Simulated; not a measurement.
# C2H5F3OSn: single points with varied inputs

Aim: run C2H5F3OSn under a spread of inputs, and see what each costs and gives.

Program: an electronic-structure code, Gaussian basis. Level of theory: the settings change from run to run. These are calculated values, not measurements.

## (1) The geometry

The geometry comes from an earlier relaxation with PBE0-D4 in a triple-zeta def2 set; it is a stationary point, not always the lowest conformer. Sn takes a core potential in def2 sets; no spin-orbit term is included.

12 atoms, charge 0, spin multiplicity 1.

Atoms are counted from 1 here; the program's logs count them from 0.

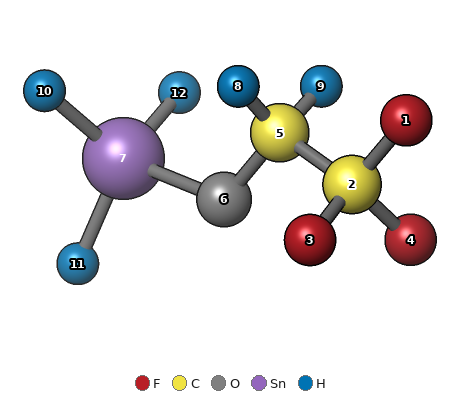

The geometry (fluorine red, carbon yellow, oxygen grey, tin purple, hydrogen blue); atoms are numbered from 1 in the order of the file.

## (2) RPBE/def2-TZVPD

Options: coordinates scaled by 1.05, high accuracy, the search for lower states set to full.

in.yaml

```yaml
crystal:
  periodic: [false, false, false]
  atoms:
    - {symbol: F, position_ang: [-2.032118, -1.244376, 2.042778]}
    - {symbol: C, position_ang: [-1.559124, -1.167978, 0.716447]}
    - {symbol: F, position_ang: [-2.635419, -0.785668, -0.095286]}
    - {symbol: F, position_ang: [-1.174096, -2.458672, 0.329557]}
    - {symbol: C, position_ang: [-0.352530, -0.134215, 0.638166]}
    - {symbol: O, position_ang: [0.126597, -0.061805, -0.733483]}
    - {symbol: Sn, position_ang: [1.732184, 1.151597, -1.236232]}
    - {symbol: H, position_ang: [-0.760982, 0.870970, 1.034654]}
    - {symbol: H, position_ang: [0.444746, -0.511213, 1.384372]}
    - {symbol: H, position_ang: [1.256812, 2.826345, -0.812182]}
    - {symbol: H, position_ang: [1.916123, 0.867382, -2.982801]}
    - {symbol: H, position_ang: [3.118764, 0.589567, -0.250293]}
basis:
  gaussian: {orbitals: def2-TZVPD}
hamiltonian: {xc: {name: RPBE}}
accuracy: high
scf: {lower_state_search: full}
```

Command:

```sh
> dft run in.yaml --threads 4 --pin off --events-out ev --progress --plain --max-ram 11315MiB
```

Log:

```text
Functional definition: RPBE
  name "RPBE"
  cite "Hammer, Hansen & Nørskov, Phys. Rev. B 59, 7413 (1999) doi:10.1103/PhysRevB.59.7413"
  cite "Perdew, Burke & Ernzerhof, Phys. Rev. Lett. 77, 3865 (1996) doi:10.1103/PhysRevLett.77.3865"
  parameter kappa = 0.804
  parameter beta = 0.06672455060314922
  exchange = rpbe_x(kappa = kappa, mu = beta*pi^2/3)
  correlation = pbe_c(beta = beta)
5796 factors; integrals over basis functions are off by at most 2.2e-8 eV
mean field evaluation 1: about -18181.2234 eV, gradient 7.0e1 eV
mean field evaluation 2: about -18181.2150 eV, gradient 7.0e1 eV
mean field evaluation 4: about -18183.7536 eV, gradient 5.6e1 eV
mean field evaluation 8: about -18190.0026 eV, gradient 1.1e0 eV
mean field evaluation 16: about -18190.0042 eV, gradient 4.7e-4 eV
mean field -18190.00420969 eV, -668.4703250785 hartree, gradient 4.0e-8 eV, S^2 0.000000; 0 other end points of the search recorded, 0 dependent functions left out
reference -18190.00421611 eV, -668.4703253143 hartree; 37, 37 occupied and 298, 298 virtual orbitals, 5796 factors
Total energy: -18190.00421611 eV, -668.4703253143 hartree
```

It took 36 s on 4 threads of Arm Neoverse V2, shared host; peak memory 3.6 GiB.

## (3) wB97M-V/def2-SVPD

Options: charge -1, multiplicity 2, high accuracy.

in.yaml

```yaml
crystal:
  periodic: [false, false, false]
  atoms:
    - {symbol: F, position_ang: [-1.935351, -1.185120, 1.945503]}
    - {symbol: C, position_ang: [-1.484880, -1.112360, 0.682331]}
    - {symbol: F, position_ang: [-2.509923, -0.748255, -0.090748]}
    - {symbol: F, position_ang: [-1.118187, -2.341592, 0.313863]}
    - {symbol: C, position_ang: [-0.335743, -0.127824, 0.607777]}
    - {symbol: O, position_ang: [0.120569, -0.058861, -0.698555]}
    - {symbol: Sn, position_ang: [1.649699, 1.096759, -1.177364]}
    - {symbol: H, position_ang: [-0.724745, 0.829496, 0.985385]}
    - {symbol: H, position_ang: [0.423567, -0.486870, 1.318449]}
    - {symbol: H, position_ang: [1.196964, 2.691757, -0.773507]}
    - {symbol: H, position_ang: [1.824879, 0.826078, -2.840763]}
    - {symbol: H, position_ang: [2.970251, 0.561492, -0.238374]}
basis:
  gaussian: {orbitals: def2-SVPD}
total_charge: -1
magnetization: {spin_polarized: true, initial_magnetization: 1}
hamiltonian: {xc: {name: wB97M-V}}
accuracy: high
output: {forces: true}
```

Same command.

Log:

```text
Functional definition: wB97M-V
  name "wB97M-V"
  cite "Mardirossian & Head-Gordon, J. Chem. Phys. 144, 214110 (2016) doi:10.1063/1.4952647"
  cite "Becke, J. Chem. Phys. 107, 8554 (1997) doi:10.1063/1.475007"
  cite "Vydrov & Van Voorhis, J. Chem. Phys. 133, 244103 (2010) doi:10.1063/1.3521275"
  # Of w^i u^j: cxij and so on, Table III.
  parameter omega = 0.3/bohr
  parameter cx = 0.15
  parameter cx01 = 1.007
  parameter cx10 = 0.259
  parameter css00 = 0.443
  parameter css04 = -1.437
  parameter css10 = -4.535
  parameter css20 = -3.390
  parameter css43 = 4.278
  parameter cos00 = 1.000
  parameter cos10 = 1.358
  parameter cos20 = 2.924
  parameter cos21 = -8.812
  parameter cos60 = -1.390
  parameter cos61 = 9.142
  parameter b = 6.0
  parameter c = 0.01
  gx(w, u) = 1 - cx + cx01*u + cx10*w
  gss(w, u) = css00 + css04*u^4 + css10*w + css20*w^2 + css43*w^4*u^3
  gos(w, u) = cos00 + cos10*w + (cos20 + cos21*u)*w^2 + (cos60 + cos61*u)*w^6
  exchange = spin_sum(e_x_unif_sr(omega)*gx(b97_w, b97_u_x)) + cx*exact_x_sr(omega) + exact_x_lr(omega)
  correlation = spin_sum(e_c_pw_mod_same_spin*gss(b97_w, b97_u_same))
      + integral(e_c_pw_mod_opposite_spin*gos(b97_w_opposite, b97_u_opposite)) + vv10(b, c)
4360 factors; integrals over basis functions are off by at most 3.3e-9 eV
750 factors; integrals over basis functions are off by at most 1.7e-9 eV
mean field evaluation 1: about -18164.5926 eV, gradient 3.6e1 eV
mean field evaluation 2: about -18164.7631 eV, gradient 3.8e1 eV
mean field evaluation 4: about -18169.6249 eV, gradient 1.6e0 eV
mean field evaluation 8: about -18169.8030 eV, gradient 2.3e-1 eV
mean field evaluation 16: about -18169.8191 eV, gradient 7.3e-2 eV
mean field evaluation 32: about -18169.8230 eV, gradient 9.5e-4 eV
mean field evaluation 64: about -18169.8230 eV, gradient 1.2e-7 eV
mean field -18169.82302362 eV, -667.7286801696 hartree, gradient 7.3e-8 eV, S^2 0.752134; 6 other end points of the search recorded, 0 dependent functions left out
the calculation of the forces begins
reference -18169.82302884 eV, -667.7286803615 hartree; 38, 37 occupied and 166, 167 virtual orbitals, 4360 factors
Total energy: -18169.82302884 eV, -667.7286803615 hartree
Atom 0 at    -1.935351    -1.185120     1.945503 Å, force    -0.488017    -0.250157     0.688689 eV/Å
Atom 1 at    -1.484880    -1.112360     0.682331 Å, force     1.068599     0.849150    -0.302564 eV/Å
Atom 2 at    -2.509923    -0.748255    -0.090748 Å, force    -0.570057     0.004096    -0.181796 eV/Å
Atom 3 at    -1.118187    -2.341592     0.313863 Å, force    -0.046611    -0.588273    -0.029516 eV/Å
Atom 4 at    -0.335743    -0.127824     0.607777 Å, force    -0.117439    -0.302680    -0.842207 eV/Å
Atom 5 at     0.120569    -0.058861    -0.698555 Å, force    -2.445085    -1.808191     0.959956 eV/Å
Atom 6 at     1.649699     1.096759    -1.177364 Å, force     2.725580     2.097924    -0.709262 eV/Å
Atom 7 at    -0.724745     0.829496     0.985385 Å, force    -0.094826     0.255525     0.145435 eV/Å
Atom 8 at     0.423567    -0.486870     1.318449 Å, force     0.202047    -0.074069     0.224467 eV/Å
Atom 9 at     1.196964     2.691757    -0.773507 Å, force    -0.089460     0.064678     0.043876 eV/Å
Atom 10 at     1.824879     0.826078    -2.840763 Å, force    -0.174601    -0.164814    -0.078980 eV/Å
Atom 11 at     2.970251     0.561492    -0.238374 Å, force     0.029872    -0.083189     0.081900 eV/Å
Dipole moment:    -0.823595    -0.542487     0.606215 e Å
```

It took 7.5 min on 4 threads of Arm Neoverse V2, shared host; peak memory 3.4 GiB.

Largest force 3.512 eV/Å, ⟨S²⟩ 0.752.

## (4) PBEsol/def2-mTZVPP

Options: D3(BJ) dispersion, the search for lower states set to off.

Changes to in.yaml since step 3:

```diff
@@ -16,7 +16,4 @@
 basis:
-  gaussian: {orbitals: def2-SVPD}
-total_charge: -1
-magnetization: {spin_polarized: true, initial_magnetization: 1}
-hamiltonian: {xc: {name: wB97M-V}}
-accuracy: high
-output: {forces: true}
+  gaussian: {orbitals: def2-mTZVPP}
+hamiltonian: {xc: {name: PBEsol}, dispersion: d3bj}
+scf: {lower_state_search: off}
```

Launched as before.

Log, shortened:

```text
Functional definition: PBEsol
  name "PBEsol"
  cite "Perdew et al., Phys. Rev. Lett. 100, 136406 (2008) doi:10.1103/PhysRevLett.100.136406"
  cite "Perdew, Burke & Ernzerhof, Phys. Rev. Lett. 77, 3865 (1996) doi:10.1103/PhysRevLett.77.3865"
  parent pbesol
[...]
1642 factors; their error is unknown
[...]
mean field -18130.60301046 eV, -666.2873712703 hartree, gradient 2.2e-6 eV, S^2 0.000000; 0 other end points of the search recorded, 0 dependent functions left out
reference -18130.60306570 eV, -666.2873733002 hartree; 37, 37 occupied and 158, 158 virtual orbitals, 1642 factors
Total energy: -18130.69984189 eV, -666.2909297596 hartree
Checks for a lower state left out: stability, starts, cluster_reference, orbital_swaps, neighbouring_geometries, increment
```

Wall time 1.4 s (4 threads of Arm Neoverse V2, shared host).

## (5) B3LYP/ANO-RCC-VTZP

Options: finite nuclei, D4 dispersion.

Changes to in.yaml since step 4:

```diff
@@ -16,4 +16,3 @@
 basis:
-  gaussian: {orbitals: def2-mTZVPP}
-hamiltonian: {xc: {name: PBEsol}, dispersion: d3bj}
-scf: {lower_state_search: off}
+  gaussian: {orbitals: ANO-RCC-VTZP, nuclear_model: gaussian}
+hamiltonian: {xc: {name: B3LYP}, dispersion: d4}
```

Same command.

Log, shortened:

```text
Functional definition: B3LYP
  name "B3LYP"
  cite "Stephens, Devlin, Chabalowski & Frisch, J. Phys. Chem. 98, 11623 (1994) doi:10.1021/j100096a001"
  cite "Becke, Phys. Rev. A 38, 3098 (1988) doi:10.1103/PhysRevA.38.3098"
  cite "Lee, Yang & Parr, Phys. Rev. B 37, 785 (1988) doi:10.1103/PhysRevB.37.785"
  cite "Vosko, Wilk & Nusair, Can. J. Phys. 58, 1200 (1980) doi:10.1139/p80-159"
[...]
2361 factors; their error is unknown
[...]
mean field -180437.12295836 eV, -6630.9419640451 hartree, gradient 3.2e-5 eV, S^2 0.000000; 0 other end points of the search recorded, 0 dependent functions left out
reference -180437.12338170 eV, -6630.9419796023 hartree; 51, 51 occupied and 267, 267 virtual orbitals, 2361 factors
Total energy: -180437.52512224 eV, -6630.9567432952 hartree
Relativity: scalar
```

It took 17 s on 4 threads of Arm Neoverse V2, shared host; peak memory 1.4 GiB.

## (6) BLYP/def2-mTZVPP

Set apart from the defaults: the search for lower states set to light.

Changes to in.yaml since step 5:

```diff
@@ -16,3 +16,4 @@
 basis:
-  gaussian: {orbitals: ANO-RCC-VTZP, nuclear_model: gaussian}
-hamiltonian: {xc: {name: B3LYP}, dispersion: d4}
+  gaussian: {orbitals: def2-mTZVPP}
+hamiltonian: {xc: {name: BLYP}}
+scf: {lower_state_search: light}
```

The command is unchanged.

Log:

```text
Functional definition: BLYP
  name "BLYP"
  cite "Becke, Phys. Rev. A 38, 3098 (1988) doi:10.1103/PhysRevA.38.3098"
  cite "Lee, Yang & Parr, Phys. Rev. B 37, 785 (1988) doi:10.1103/PhysRevB.37.785"
  parameter beta = 0.0042
  parameter a = 0.04918
  parameter b = 0.132
  parameter c = 0.2533
  parameter d = 0.349
  exchange = b88_x(beta = beta)
  correlation = lyp_c(a = a, b = b, c = c, d = d)
1642 factors; their error is unknown
mean field evaluation 1: about -18175.3180 eV, gradient 7.9e1 eV
mean field evaluation 2: about -18049.0716 eV, gradient 2.1e2 eV
mean field evaluation 4: about -18185.3448 eV, gradient 1.6e1 eV
mean field evaluation 8: about -18185.7441 eV, gradient 2.2e-1 eV
mean field evaluation 16: about -18185.7138 eV, gradient 9.8e-4 eV
mean field -18185.71384802 eV, -668.3126571952 hartree, gradient 2.5e-5 eV, S^2 0.000000; 0 other end points of the search recorded, 0 dependent functions left out
reference -18185.71425829 eV, -668.3126722725 hartree; 37, 37 occupied and 158, 158 virtual orbitals, 1642 factors
Total energy: -18185.71425829 eV, -668.3126722725 hartree
```

It took 2.3 s on 4 threads of Arm Neoverse V2, shared host.

## (7) HSE06/def2-mTZVP

This run has a point charge of 0.50 e beside it, D3(BJ) with three-body dispersion, the search for lower states set to light.

Changes to in.yaml since step 6:

```diff
@@ -16,4 +16,4 @@
 basis:
-  gaussian: {orbitals: def2-mTZVPP}
-hamiltonian: {xc: {name: BLYP}}
+  gaussian: {orbitals: def2-mTZVP, point_charges: [{charge: 0.50, position_ang: [7.214, -0.240, -0.933]}]}
+hamiltonian: {xc: {name: HSE06}, dispersion: d3bjatm}
 scf: {lower_state_search: light}
```

Same command.

Log, shortened:

```text
Functional definition: HSE06
  name "HSE06"
  cite "Heyd, Scuseria & Ernzerhof, J. Chem. Phys. 118, 8207 (2003) doi:10.1063/1.1564060"
  cite "Krukau, Vydrov, Izmaylov & Scuseria, J. Chem. Phys. 125, 224106 (2006) doi:10.1063/1.2404663"
  cite "Heyd & Scuseria, J. Chem. Phys. 120, 7274 (2004) doi:10.1063/1.1668634"
  cite "Ernzerhof & Perdew, J. Chem. Phys. 109, 3313 (1998) doi:10.1063/1.476928"
  cite "Perdew, Burke & Ernzerhof, Phys. Rev. Lett. 77, 3865 (1996) doi:10.1103/PhysRevLett.77.3865"
  parent pbe
[...]
  # The whole range is PBE's own exchange, as in plane waves. The composition of these papers is wPBEh.
[...]
1597 factors; their error is unknown
142 factors; integrals over basis functions are off by at most 3.5e-7 eV
[...]
mean field -18176.10661637 eV, -667.9595979442 hartree, gradient 5.5e-5 eV, S^2 0.000000; 0 other end points of the search recorded, 0 dependent functions left out
reference -18176.10666596 eV, -667.9595997663 hartree; 37, 37 occupied and 133, 133 virtual orbitals, 1597 factors
Total energy: -18176.26788706 eV, -667.9655245324 hartree
```

Run time: 2.7 s. Hardware: 4 threads of Arm Neoverse V2, shared host.

## (8) r2SCAN50/STO-3G

Options: charge -1, multiplicity 2, D4 dispersion.

Changes to in.yaml since step 7:

```diff
@@ -16,4 +16,6 @@
 basis:
-  gaussian: {orbitals: def2-mTZVP, point_charges: [{charge: 0.50, position_ang: [7.214, -0.240, -0.933]}]}
-hamiltonian: {xc: {name: HSE06}, dispersion: d3bjatm}
-scf: {lower_state_search: light}
+  gaussian: {orbitals: STO-3G}
+total_charge: -1
+magnetization: {spin_polarized: true, initial_magnetization: 1}
+hamiltonian: {xc: {name: r2SCAN50}, dispersion: d4}
+output: {forces: true}
```

Launched as before.

Log, shortened:

```text
Functional definition: r2SCAN50
  name "r2SCAN50"
  cite "Bursch, Neugebauer, Ehlert & Grimme, J. Chem. Phys. 156, 134105 (2022) doi:10.1063/5.0086040"
  cite "Furness, Kaplan, Ning, Perdew & Sun, J. Phys. Chem. Lett. 11, 8208 (2020) doi:10.1021/acs.jpclett.0c02405"
  cite "Furness, Kaplan, Ning, Perdew & Sun, J. Phys. Chem. Lett. 11, 9248 (2020) doi:10.1021/acs.jpclett.0c03077"
  parent r2scan
[...]
886 factors; integrals over basis functions are off by at most 3.5e-5 eV
[...]
mean field -174504.21646411 eV, -6412.9116718500 hartree, gradient 5.7e-5 eV, S^2 0.759929; 0 other end points of the search recorded, 0 dependent functions left out
[...]
reference -174504.21646782 eV, -6412.9116719861 hartree; 52, 51 occupied and 10, 11 virtual orbitals, 886 factors
Total energy: -174504.31070469 eV, -6412.9151351272 hartree
[...]
Atom 2 at    -2.509923    -0.748255    -0.090748 Å, force    -2.556366     0.826008    -1.732835 eV/Å
Atom 3 at    -1.118187    -2.341592     0.313863 Å, force     0.787154    -2.990689    -0.760499 eV/Å
Atom 4 at    -0.335743    -0.127824     0.607777 Å, force     0.673311     0.670192     0.245888 eV/Å
Atom 5 at     0.120569    -0.058861    -0.698555 Å, force    -3.006994    -2.713175    -0.813961 eV/Å
Atom 6 at     1.649699     1.096759    -1.177364 Å, force     4.839238     3.656467    -1.596003 eV/Å
Atom 7 at    -0.724745     0.829496     0.985385 Å, force    -0.114089     0.303440     0.497617 eV/Å
Atom 8 at     0.423567    -0.486870     1.318449 Å, force     0.168912     0.004734     0.555992 eV/Å
Atom 9 at     1.196964     2.691757    -0.773507 Å, force     0.384394    -1.248231    -0.358489 eV/Å
Atom 10 at     1.824879     0.826078    -2.840763 Å, force    -0.108057     0.245653     1.338002 eV/Å
Atom 11 at     2.970251     0.561492    -0.238374 Å, force    -1.026597     0.424923    -0.773125 eV/Å
Dipole moment:    -0.198768    -0.115941     0.244532 e Å
```

Run time: 5.5 s. Hardware: 4 threads of Arm Neoverse V2, shared host.

Largest force 6.272 eV/Å, ⟨S²⟩ 0.760.

## (9) PBE0-DH/x2c-TZVPPall

Changes to in.yaml since step 8:

```diff
@@ -16,6 +16,4 @@
 basis:
-  gaussian: {orbitals: STO-3G}
-total_charge: -1
-magnetization: {spin_polarized: true, initial_magnetization: 1}
-hamiltonian: {xc: {name: r2SCAN50}, dispersion: d4}
+  gaussian: {orbitals: x2c-TZVPPall}
+hamiltonian: {xc: {name: PBE0-DH}}
 output: {forces: true}
```

Same command.

Log, shortened:

```text
Functional definition: PBE0-DH
  name "PBE0-DH"
  cite "Brémond & Adamo, J. Chem. Phys. 135, 024106 (2011) doi:10.1063/1.3604569"
  cite "Perdew, Burke & Ernzerhof, Phys. Rev. Lett. 77, 3865 (1996) doi:10.1103/PhysRevLett.77.3865"
[...]
2179 factors; integrals over basis functions are off by at most 1.1e-3 eV
[...]
mean field -180409.10247330 eV, -6629.9122302121 hartree, gradient 8.1e-6 eV, S^2 0.000000; 0 other end points of the search recorded, 0 dependent functions left out
24 core orbitals not correlated: weight in the atoms' cores, before any rotation towards them, 1.000 or more for the frozen orbitals, at most 0.000 for the correlated occupied ones
reference -180409.10249334 eV, -6629.9122309485 hartree; 27, 27 occupied and 265, 265 virtual orbitals, 2179 factors
second order -54.14561421 eV of doubles, -0.00000000 eV of singles
[...]
Atom 2 at    -2.509923    -0.748255    -0.090748 Å, force     0.302369    -0.121874     0.243428 eV/Å
Atom 3 at    -1.118187    -2.341592     0.313863 Å, force    -0.126010     0.368103     0.119018 eV/Å
Atom 4 at    -0.335743    -0.127824     0.607777 Å, force    -0.021683    -0.013470     0.016774 eV/Å
Atom 5 at     0.120569    -0.058861    -0.698555 Å, force     0.038011     0.070630     0.167180 eV/Å
Atom 6 at     1.649699     1.096759    -1.177364 Å, force    -0.049300    -0.036429     0.017900 eV/Å
Atom 7 at    -0.724745     0.829496     0.985385 Å, force     0.053324    -0.155895    -0.073178 eV/Å
Atom 8 at     0.423567    -0.486870     1.318449 Å, force    -0.121870     0.044977    -0.123617 eV/Å
Atom 9 at     1.196964     2.691757    -0.773507 Å, force     0.030161    -0.106492    -0.028024 eV/Å
Atom 10 at     1.824879     0.826078    -2.840763 Å, force    -0.007461     0.020349     0.106442 eV/Å
Atom 11 at     2.970251     0.561492    -0.238374 Å, force    -0.087770     0.035654    -0.063635 eV/Å
Dipole moment:     0.646252     0.540760    -0.040053 e Å
```

Run time: 45 s. Hardware: 4 threads of Arm Neoverse V2, shared host; peak memory 1.5 GiB.

Largest force 0.407 eV/Å, dipole 4.05 D.

## (10) The runs in one table

```
               level  charge  multiplicity               geometry  functions  energy (eV)     time
     RPBE/def2-TZVPD       0             1                 scaled        335   -18190.004     36 s
   wB97M-V/def2-SVPD      -1             2                relaxed        204   -18169.823  7.5 min
  PBEsol/def2-mTZVPP       0             1                relaxed        195   -18130.700    1.4 s
  B3LYP/ANO-RCC-VTZP       0             1                relaxed        318  -180437.525     17 s
    BLYP/def2-mTZVPP       0             1                relaxed        195   -18185.714    2.3 s
    HSE06/def2-mTZVP       0             1  relaxed, point charge        170   -18176.268    2.7 s
     r2SCAN50/STO-3G      -1             2                relaxed         62  -174504.311    5.5 s
PBE0-DH/x2c-TZVPPall       0             1                relaxed        316  -180415.871     45 s
```

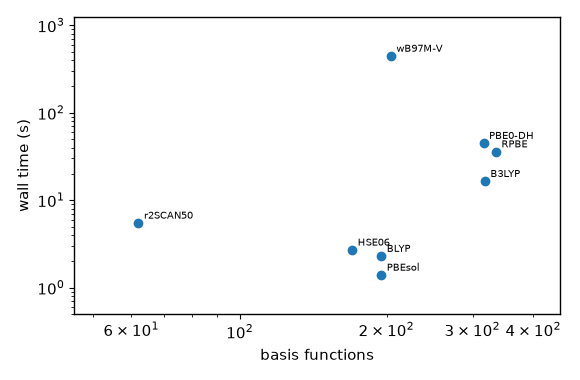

Wall time against the number of basis functions (shared host).

## (11) Results

```
                                         quantity                       value
                                             runs                           8
                                         quickest   PBEsol/def2-mTZVPP, 1.4 s
                                          slowest  wB97M-V/def2-SVPD, 7.5 min
spread of total energies, same state and geometry                 162306.8 eV
```

In words: Run time spans a factor of 319, from PBEsol/def2-mTZVPP to wB97M-V/def2-SVPD. The jobs differ in tasks and options as well as level. Total energies at one charge and spin differ by 162307 eV between levels, so only differences within one level mean anything. Some of these runs are scalar-relativistic and others not, which shifts the totals of all-electron atoms past neon by several eV an atom and more; core potentials, where a basis has them, take the core out of the total altogether. At the PBE0-D4/def2-TZVP geometry and in the same state, the sound runs without point charges leave forces up to 0.41 eV/Å (PBE0-DH/x2c-TZVPPall).
